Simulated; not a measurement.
# CaMoO4: single-point calculation (part 1 of 2)

CaMoO4 (I4₁/a, 12 atoms in the cell), computed with DFT, HSE06, plane waves, PAW, no spin polarisation (unnamed code).

The structure derives from an entry of the Crystallography Open Database. The geometry comes from this level: r2SCAN. Figures and captions count atoms from 1; the log counts them from 0 in places.

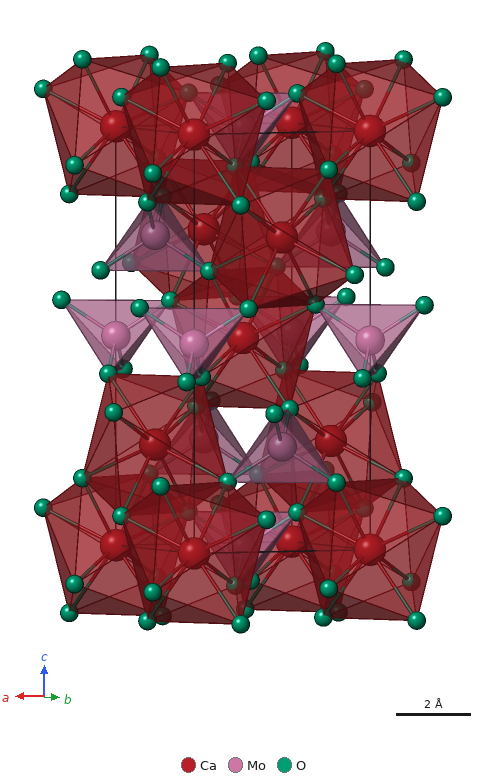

Figure 1. The structure (polyhedral view of the cell 2 times as large as that of the calculation, set on its symmetry axes, seen at an oblique angle; polyhedra are completed across the faces of the cell).

**The input**
```yaml
crystal:
  lattice:
    - [-2.6130132179, 2.6130132179, 5.6906318507]
    - [2.6130132179, -2.6130132179, 5.6906318507]
    - [2.6130132179, 2.6130132179, -5.6906318507]
  atoms:
    - { symbol: Ca, position: [0.75, 0.25, 0.5] }
    - { symbol: Ca, position: [0.0, 0.0, 0.0] }
    - { symbol: Mo, position: [0.25, 0.75, 0.5] }
    - { symbol: Mo, position: [0.5, 0.5, 0.0] }
    - { symbol: O, position: [0.5772708666, 0.985345435, 0.8930702718] }
    - { symbol: O, position: [0.735345435, 0.3422751632, 0.9080745684] }
    - { symbol: O, position: [0.0922751632, 0.6842005948, 0.1069297282] }
    - { symbol: O, position: [0.4342005948, 0.8272708666, 0.0919254316] }
    - { symbol: O, position: [0.1727291334, 0.264654565, 0.6069297282] }
    - { symbol: O, position: [0.014654565, 0.9077248368, 0.5919254316] }
    - { symbol: O, position: [0.6577248368, 0.5657994052, 0.3930702718] }
    - { symbol: O, position: [0.3157994052, 0.4227291334, 0.4080745684] }
kpoints:
  mp_grid: { grid: [4, 4, 4] }
  band_path:
    path:
      - [0.0, 0.0, 0.0]
      - [0.0, 0.0, 0.5]
      - [0.25, 0.25, 0.25]
      - [0.0, 0.5, 0.0]
      - [0.5, 0.5, -0.5]
      - [0.3027111197, 0.6972888803, -0.3027111197]
      - [-0.3027111197, 0.3027111197, 0.3027111197]
      - [-0.1054222393, 0.1054222393, 0.5]
      - [0.5, 0.5, -0.1054222393]
    npoints: 1
hamiltonian:
  xc: hse06
scf:
  occupations: { method: fixed }
  n_extra_bands: 7
output:
  forces: true
  stress: true
  eigenvalues: true
  write_density: true
  write_potential: true
  elf: true
  volumetric_format: npy
```

Run as:
```bash
dft run input.yaml --threads 8 --pin off --max-ram 20275MiB --backend cpu --events-out ev --progress --plain --runs-dir out
```

**The program's output**
```
Warning: output.stress: scf.convergence.dr2_threshold = 1e-7 eV (the SCF's general default) is looser than the 1.2e-9 eV advised for a printed stress (1e-10 eV for each atom of the cell: 12). What an SCF threshold leaves in a stress goes as its square root, and in the free energy as the threshold itself, and one threshold admits the most on a small cell: of the crystals measured, under no hybrid functional and no lock of the moments, on runs that ended without the residual-converged pass, on stresses that held no estimate of that error, the worst erred by over 100 MPa in a component at 1e-7 eV an atom and by under 5 at 1e-10. Set scf.convergence.dr2_threshold to 1.2e-9 eV or tighter. The threshold is an SCF's pass mark: one that does not reach it within its budget of iterations ends unconverged, or closes short of it on a stop that the run arms, and scf.convergence.dr2_threshold's page says what that costs each kind of run
Warning: output.stress: scf.exx.energy_threshold = 1e-6 eV is looser than the 1.2e-7 eV advised for a stress under a hybrid functional (1e-8 eV for each atom of the cell: 12). Every SCF of the exchange loop can meet its threshold on dr2 while the loop round them stops early: no threshold on dr2 bounds what that leaves in the stress. Set scf.exx.energy_threshold to 1.2e-7 eV or tighter. The threshold is the loop's pass mark: a loop that does not reach it within its budget of cycles ends unconverged, and scf.exx.energy_threshold's page has the law
scf.n_extra_bands = 7 over 48 filled bands (N_el = 96.0): the run solves 55 bands
Engine: dft, aarch64-unknown-linux-gnu
Pseudopotentials: kind: paw
Pseudopotential: Ca, paw, valence charge 10, recommended cutoff 420 eV (normal), Ca.paw
Pseudopotential: Mo, paw, valence charge 14, recommended cutoff 420 eV (normal), Mo.paw
Pseudopotential: O, paw, valence charge 6, recommended cutoff 420 eV (normal), O.paw
Functional definition: HSE06
  parameter a = 0.25
  parameter omega = 0.11/bohr
  exchange = pbe_x - a*pbe_x_sr(omega) + a*exact_x_sr(omega)
  correlation = pbe_c
davidson cushion auto → on  (no smearing: the cushion is to keep the highest requested band from converging to the state above it; pin scf.eigensolver.cushion to override)
Crystal: 12 atoms, lattice volume = 155.419 Å³
Basis set: ecut = 420 eV, 3043 PW (Γ), exchange–correlation on 96×96×96 points (8 copies of the dense FFT grid, shifted against one another)
Bands: 55, of which v1, the nominal top of the filled ones, is band 48 counted from 1 (47 counted from 0)
Symmetry: 8 space group operations
Space group: I41/a (ITA 88), of the structure as read, at distance tolerance 5.4e-5 Å
k-points: 14 of 64
Non-local potential: Ca, projectors of the file, l = 0: 3, l = 1: 2, l = 2: 2
Non-local potential: Mo, projectors of the file, l = 0: 3, l = 1: 2, l = 2: 2, l = 3: 1
Non-local potential: O, projectors of the file, l = 0: 2, l = 1: 2, l = 2: 1
PAW form: soft (Blöchl's): semilocal exchange-correlation on the pseudo side does not see the compensation charge
PAW frozen core: Ca, regenerated for the run's functional, and the local potential with it (the file was generated under x = pbe(κ = 0.804, μ = 0.2195149727645171), c = pbe(β = 0.06672455060314922))
PAW frozen core: Mo, regenerated for the run's functional, and the local potential with it (the file was generated under x = pbe(κ = 0.804, μ = 0.2195149727645171), c = pbe(β = 0.06672455060314922))
PAW frozen core: O, regenerated for the run's functional, and the local potential with it (the file was generated under x = pbe(κ = 0.804, μ = 0.2195149727645171), c = pbe(β = 0.06672455060314922))
PAW one-centre angular grid: Ca, 110 points (default); XC on 64 Gauss nodes
PAW one-centre angular grid: Mo, 590 points (default); XC on 64 Gauss nodes
PAW one-centre angular grid: O, 110 points (default); XC on 96 Gauss nodes
Initial density: superposition of atomic densities (neutral atoms: chi_scale 0, normalization atom), corrected by the library's trained network
Initial wavefunctions: pseudopotential atomic-orbital guess
Functional: x = pbe(κ = 0.804, μ = 0.2195149727645171), c = pbe(β = 0.06672455060314922), warm-up for x = pbe(κ = 0.804, μ = 0.2195149727645171) + 0.25 (exact − pbe) at short range (hse, ω = 0.20786987370883472 Å⁻¹), c = pbe(β = 0.06672455060314922); HSE06 as pw.x's `hse` composes it (authors' and Libxc's form: `xc: wpbeh`)
SCF iter   1: F=—  HF=-18096.061637 eV  |F-HF|=—  |Δ(HF+E_count)|=         —  Δρ=1.58e-3  dr2=1.84e-3  ethr=1.77e-3  ⟨swp⟩=8.2  Hψ=3952  notcnv=0
preconditioner: auto → none  [insulator: Δε(μ)=3.447 eV  Ē_g=12.517 eV  n_scr=36 (ndim 8)  ℏωp=26.0 eV  f_vac=0.041]
SCF iter   2: F=—  HF=-18096.066907 eV  |F-HF|=—  |Δ(HF+E_count)|=   5.27e-3  Δρ=1.44e-3  dr2=3.53e-3  ethr=1.92e-6  ⟨swp⟩=5.1  Hψ=3088  notcnv=0  defer=1
SCF iter   3: F=-18096.066647 eV  HF=-18096.066654 eV  |F-HF|=6.27e-6  |Δ(HF+E_count)|=   2.53e-4  Δρ=6.02e-4  dr2=4.65e-4  ethr=1.92e-6  ⟨swp⟩=3.4  Hψ=2103  notcnv=0  defer=1
SCF 1 stopped early in 3 iterations: F = -18096.066647 eV  dr2 = 4.65e-4
  greatest PAW one-centre occupation: 0.999 electrons in one spin orbital (limit 2), on the Mo atom at site 3 (counted from 0), in its partial waves of l = 0
Initial density: handed on by an earlier stage of this run
Initial wavefunctions: those handed on with the density
Functional: x = pbe(κ = 0.804, μ = 0.2195149727645171) + 0.25 (exact − pbe) at short range (hse, ω = 0.20786987370883472 Å⁻¹), c = pbe(β = 0.06672455060314922); HSE06 as pw.x's `hse` composes it (authors' and Libxc's form: `xc: wpbeh`)
Exchange kernel: α = 0.2500, screened, ω = 0.2079 Å⁻¹, Wigner–Seitz truncation, v(0) = 1046.2627 eV·Å³, q-mesh 4×4×4, nearest image of the exchange supercell L = 20.90 Å, pair-density grid 32×32×32, without the augmentation charges, whose exchange is taken in its separable form by FFT convolution over the k-point mesh (sized by the pseudopotential files, 40×40×27 at the most), smooth part of the exact exchange by density-matrix convolution
Frozen-core exchange: fock
SCF iter   1: F=—  HF=-18099.243074 eV  |F-HF|=—  |Δ(HF+E_count)|=         —  Δρ=1.86e-2  dr2=9.72e-1  ethr=4.85e-6  ⟨swp⟩=7.1  Hψ=4060  notcnv=0
preconditioner: auto → none  [insulator: Δε(μ)=5.297 eV  Ē_g=14.898 eV  n_scr=36 (ndim 8)  ℏωp=26.0 eV  f_vac=0.041]
SCF iter   2: F=—  HF=-18099.268495 eV  |F-HF|=—  |Δ(HF+E_count)|=   2.54e-2  Δρ=2.32e-2  dr2=1.23e0  ethr=4.85e-6  ⟨swp⟩=7.0  Hψ=3821  notcnv=0
SCF iter   3: F=—  HF=-18099.029389 eV  |F-HF|=—  |Δ(HF+E_count)|=   2.39e-1  Δρ=4.34e-3  dr2=1.67e-2  ethr=4.85e-6  ⟨swp⟩=5.9  Hψ=3251  notcnv=0
SCF iter   4: F=—  HF=-18099.076920 eV  |F-HF|=—  |Δ(HF+E_count)|=   4.75e-2  Δρ=1.68e-3  dr2=4.43e-3  ethr=4.85e-6  ⟨swp⟩=4.8  Hψ=2752  notcnv=0
iter 5 solved again at ethr=1.05e-7 eV; its pass at ethr=4.35e-6 eV (dr2=1.01e-4 eV) is discarded
SCF iter   5: F=—  HF=-18099.075797 eV  |F-HF|=—  |Δ(HF+E_count)|=   1.12e-3  Δρ=4.28e-4  dr2=2.73e-4  ethr=1.05e-7  ⟨swp⟩=3.0  Hψ=3751  notcnv=0
SCF iter   6: F=—  HF=-18099.077186 eV  |F-HF|=—  |Δ(HF+E_count)|=   1.39e-3  Δρ=4.95e-4  dr2=4.31e-4  ethr=1.05e-7  ⟨swp⟩=5.0  Hψ=2840  notcnv=0
SCF iter   7: F=-18099.077084 eV  HF=-18099.077089 eV  |F-HF|=4.98e-6  |Δ(HF+E_count)|=   9.70e-5  Δρ=5.43e-5  dr2=1.25e-5  ethr=1.05e-7  ⟨swp⟩=3.1  Hψ=2233  notcnv=0
SCF 2 stopped early in 7 iterations: F = -18099.077084 eV  dr2 = 1.25e-5
  Residual-converged pass: ⟨swp⟩=4.0  Hψ=2617  notcnv=0  max |occ|·‖R‖ = 6.0e-6 eV (tolerance 6.7e-6 eV)  dr2=1.22e-5  dr2_onsite=3.38e-7  max |Δocc| = 0.0e0
  greatest PAW one-centre occupation: 0.998 electrons in one spin orbital (limit 2), on the Mo atom at site 3 (counted from 0), in its partial waves of l = 0
hybrid outer 1: dexx = +6.087e-2 eV, tail = 1.36e-4 eV
Exchange kernel: α = 0.2500, screened, ω = 0.2079 Å⁻¹, Wigner–Seitz truncation, v(0) = 1046.2627 eV·Å³, q-mesh 4×4×4, nearest image of the exchange supercell L = 20.90 Å, pair-density grid 32×32×32, without the augmentation charges, whose exchange is taken in its separable form by FFT convolution over the k-point mesh (sized by the pseudopotential files, 40×40×27 at the most), smooth part of the exact exchange by density-matrix convolution
Frozen-core exchange: fock
SCF iter   1: F=—  HF=-18099.076828 eV  |F-HF|=—  |Δ(HF+E_count)|=         —  Δρ=1.11e-4  dr2=2.54e-5  ethr=7.09e-7  ⟨swp⟩=4.4  Hψ=1862  notcnv=0
preconditioner: auto → none  [insulator: Δε(μ)=4.886 eV  Ē_g=14.619 eV  n_scr=36 (ndim 8)  ℏωp=26.0 eV  f_vac=0.045]
SCF iter   2: F=—  HF=-18099.076824 eV  |F-HF|=—  |Δ(HF+E_count)|=   3.99e-6  Δρ=3.35e-5  dr2=8.98e-7  ethr=2.46e-8  ⟨swp⟩=4.6  Hψ=2108  notcnv=0
SCF iter   3: F=—  HF=-18099.076826 eV  |F-HF|=—  |Δ(HF+E_count)|=   1.86e-6  Δρ=1.10e-5  dr2=9.09e-8  ethr=6.51e-10  ⟨swp⟩=5.7  Hψ=2541  notcnv=0  defer=12
SCF iter   4: F=—  HF=-18099.076826 eV  |F-HF|=—  |Δ(HF+E_count)|=   2.19e-8  Δρ=2.74e-6  dr2=1.32e-8  ethr=6.95e-11  ⟨swp⟩=3.1  Hψ=2209  notcnv=0
SCF iter   5: F=-18099.076826 eV  HF=-18099.076826 eV  |F-HF|=9.50e-10  |Δ(HF+E_count)|=   8.86e-8  Δρ=1.88e-6  dr2=2.64e-9  ethr=5.22e-12  ⟨swp⟩=6.9  Hψ=2806  notcnv=0  defer=6
SCF 3 converged in 5 iterations: F = -18099.076826 eV  dr2 = 2.64e-9
  Residual-converged pass: ⟨swp⟩=2.4  Hψ=1604  notcnv=0  max |occ|·‖R‖ = 1.1e-6 eV (tolerance 1.1e-6 eV)  dr2=2.64e-9  dr2_onsite=1.95e-10  max |Δocc| = 0.0e0
hybrid outer 2: dexx = +3.085e-6 eV, tail = 5.14e-8 eV, Δε = 2.97e-3 eV (about 6.56e-5 eV left of the loop's levels), ΔF = 2.68e-2 eV/Å (tail 2.77e-3)
Exchange kernel: α = 0.2500, screened, ω = 0.2079 Å⁻¹, Wigner–Seitz truncation, v(0) = 1046.2627 eV·Å³, q-mesh 4×4×4, nearest image of the exchange supercell L = 20.90 Å, pair-density grid 32×32×32, without the augmentation charges, whose exchange is taken in its separable form by FFT convolution over the k-point mesh (sized by the pseudopotential files, 40×40×27 at the most), smooth part of the exact exchange by density-matrix convolution
Frozen-core exchange: fock
SCF iter   1: F=—  HF=-18099.076827 eV  |F-HF|=—  |Δ(HF+E_count)|=         —  Δρ=4.30e-6  dr2=8.34e-9  ethr=2.68e-10  ⟨swp⟩=7.1  Hψ=2063  notcnv=0
preconditioner: auto → none  [insulator: Δε(μ)=4.884 eV  Ē_g=14.618 eV  n_scr=36 (ndim 8)  ℏωp=26.0 eV  f_vac=0.045]
SCF iter   2: F=-18099.076827 eV  HF=-18099.076827 eV  |F-HF|=8.48e-10  |Δ(HF+E_count)|=   1.88e-9  Δρ=1.12e-6  dr2=1.69e-9  ethr=7.56e-12  ⟨swp⟩=4.0  Hψ=2277  notcnv=0
SCF 4 converged in 2 iterations: F = -18099.076827 eV  dr2 = 1.69e-9
  Residual-converged pass: ⟨swp⟩=3.0  Hψ=1947  notcnv=0  max |occ|·‖R‖ = 6.4e-7 eV (tolerance 7.0e-7 eV)  dr2=1.70e-9  dr2_onsite=9.98e-11  max |Δocc| = 0.0e0
```

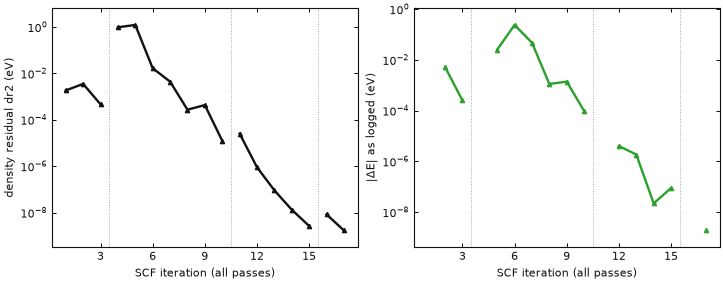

Figure 2. Convergence of the self-consistent field: density residual dr2 and size of the energy change against the SCF iteration. The run starts with a semilocal functional; after that each stretch between dotted lines is one SCF of the hybrid functional between two exact rebuilds of the exchange operator by the outer loop. Early passes are stopped at a loose threshold. The passes take 3, 7, 5 and 2 iterations.

```
hybrid outer 3: dexx = +3.074e-9 eV, tail = 3.62e-9 eV, Δε = 1.32e-4 eV (about 3.33e-5 eV left of the loop's levels), ΔF = 1.07e-4 eV/Å (tail 5.56e-4)
NSCF: frozen V_eff on 9 k-points
hybrid SCF converged: 3 outer / 14 inner (+3 warm-up), last move |dexx| = 3.07e-9 eV, tail = 3.62e-9 eV
Stability not checked: this state was not tested for a lower state beside it, because the functional holds exact exchange (a hybrid, or Hartree-Fock), whose exchange loop this test does not read (fock_operator; see scf.lower_state_search)
Free energy (F): -18099.076827 eV
Frozen-core exchange: fock
Harris-Foulkes:  -18099.076827 eV  (|F-HF|=8.48e-10)
Internal energy: -18099.076827 eV  (E = F + TS)
E sigma→0 (E₀):  -18099.076827 eV
Fermi energy:    5.932865 eV
```

The HSE06 single point behind this (12 atoms in its input) took 2 min (wall time) on 8 threads of Arm Neoverse V2, with a peak memory of 3.4 GiB. The host was shared, and the unnamed code was a development build.
